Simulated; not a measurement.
# Run report: CH$_{5}$AlCl$_{2}$O, single-point calculation

- system: CH$_{5}$AlCl$_{2}$O
- method: RKS PBE0-D4/def2-TZVPP

The geometry is the product side of a reaction. The reaction was set up to form Al1–O6 and H2–H5 and to break Al1–H2 and H5–O6 (atoms counted from 1 in the order of the input); sticks are drawn by distance alone. The geometry comes from this level: PBE0-D4/def2-TZVP.

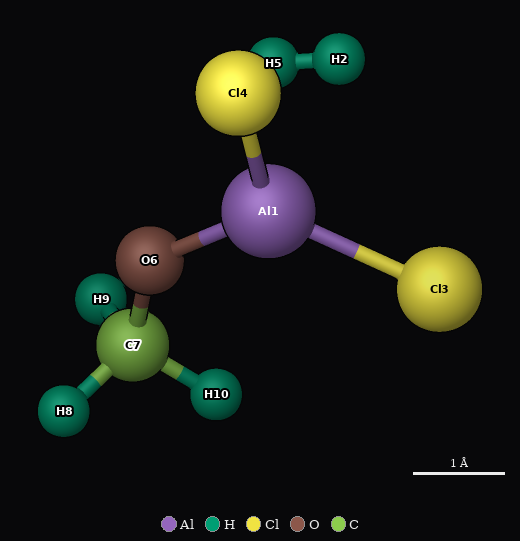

*The input geometry (ball-and-stick view, seen at a tilt; atoms are numbered from 1 in the order of the input). Sticks mark near contacts.*

Bond lengths as drawn: Al–Cl 2.08 to 2.09 Å, Al–O 1.67 Å, C–H 1.09 to 1.10 Å, C–O 1.40 Å and H–H 0.76 Å.

**Input file**
```yaml
crystal:
  periodic: [false, false, false]
  atoms:
    - {symbol: Al, position_ang: [-1.075315, 0.620347, -0.257250]}
    - {symbol: H, position_ang: [-1.888417, -1.360261, 0.654617]}
    - {symbol: Cl, position_ang: [-1.494685, -0.250923, -2.107412]}
    - {symbol: Cl, position_ang: [-2.512111, 1.797986, 0.671585]}
    - {symbol: H, position_ang: [-1.335991, -1.184972, 1.138483]}
    - {symbol: O, position_ang: [0.476395, 0.607252, 0.358311]}
    - {symbol: C, position_ang: [1.700229, 0.053603, -0.039565]}
    - {symbol: H, position_ang: [2.456975, 0.840745, -0.104180]}
    - {symbol: H, position_ang: [2.036373, -0.680374, 0.699619]}
    - {symbol: H, position_ang: [1.636646, -0.443502, -1.014106]}
basis:
  gaussian: {orbitals: def2-TZVPP}
hamiltonian: {xc: pbe0, dispersion: d4}
output: {orbitals: {seedname: orbitals}}
```

Hardware: 8 threads of Arm Neoverse V1, 23 GiB of memory available, shared host.

Command:
```bash
dft run in.yaml --threads 8 --pin off --events-out ev --progress --plain --max-ram 19148MiB
```

**Log**
```
Functional definition: PBE0
  name "PBE0"
  cite "Adamo & Barone, J. Chem. Phys. 110, 6158 (1999) doi:10.1063/1.478522"
  cite "Perdew, Burke & Ernzerhof, Phys. Rev. Lett. 77, 3865 (1996) doi:10.1103/PhysRevLett.77.3865"
  parent pbe
  parameter a = 0.25
  parameter kappa = 0.804
  parameter beta = 0.06672455060314922
  exchange = (1 - a)*pbe_x(kappa = kappa, mu = beta*pi^2/3) + a*exact_x
  correlation = pbe_c(beta = beta)
1576 factors; their error is unknown
mean field evaluation 1: about -34793.6422 eV, gradient 5.6e1 eV
mean field evaluation 2: about -34781.8083 eV, gradient 9.6e1 eV
mean field evaluation 4: about -34799.5455 eV, gradient 4.2e0 eV
mean field evaluation 8: about -34799.5763 eV, gradient 6.0e-2 eV
mean field evaluation 16: about -34799.6492 eV, gradient 3.5e-5 eV
mean field -34799.64923104 eV, -1278.8635211913 hartree, gradient 3.5e-5 eV, S^2 0.000000; 0 other end points of the search recorded, 0 dependent functions left out
reference -34799.64926604 eV, -1278.8635224776 hartree; 33, 33 occupied and 225, 225 virtual orbitals, 1576 factors
Total energy: -34799.85176550 eV, -1278.8709641952 hartree
```

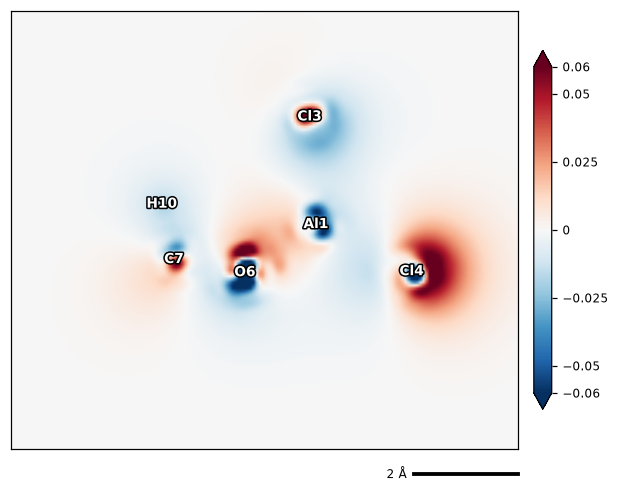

*The HOMO on the plane of atoms O6, C7 and H10 (values in Å⁻³ᐟ²; the overall sign is arbitrary).*

Its energy is −8.54 eV.

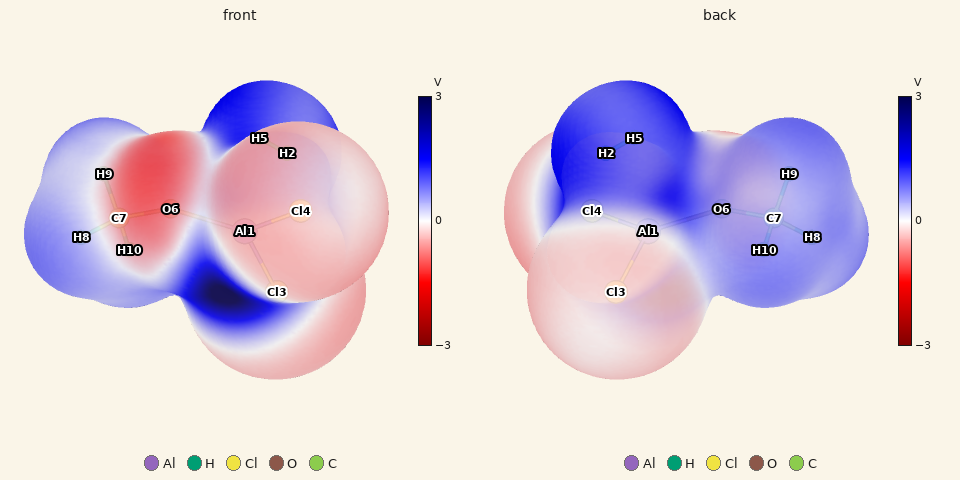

*The electrostatic potential painted on the density surface at 0.002 e/bohr³, seen at a tilt and from behind; the colour scale runs from red (negative) to blue (positive).*

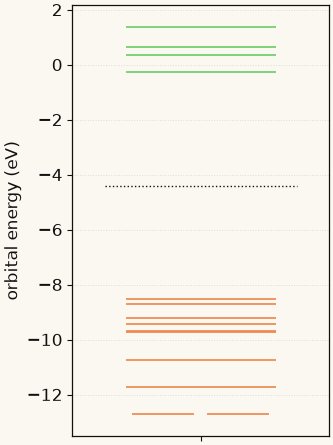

*Orbital energies near the frontier; the dotted line parts filled from empty levels, and levels within 0.02 eV of each other stand side by side.*

Highest filled −8.54 eV, lowest empty −0.27 eV, 8.27 eV apart.

**Results in brief**

```tsv
quantity	value
outcome	converged
total energy	−34799.8518 eV
mean-field energy	−34799.6493 eV
dispersion energy	−0.2025 eV
SCF solution under orbital rotations	stable
HOMO	−8.54 eV
LUMO	−0.27 eV
wall time	2.3 s (CPU time 16 s)
peak memory	0.77 GiB
```
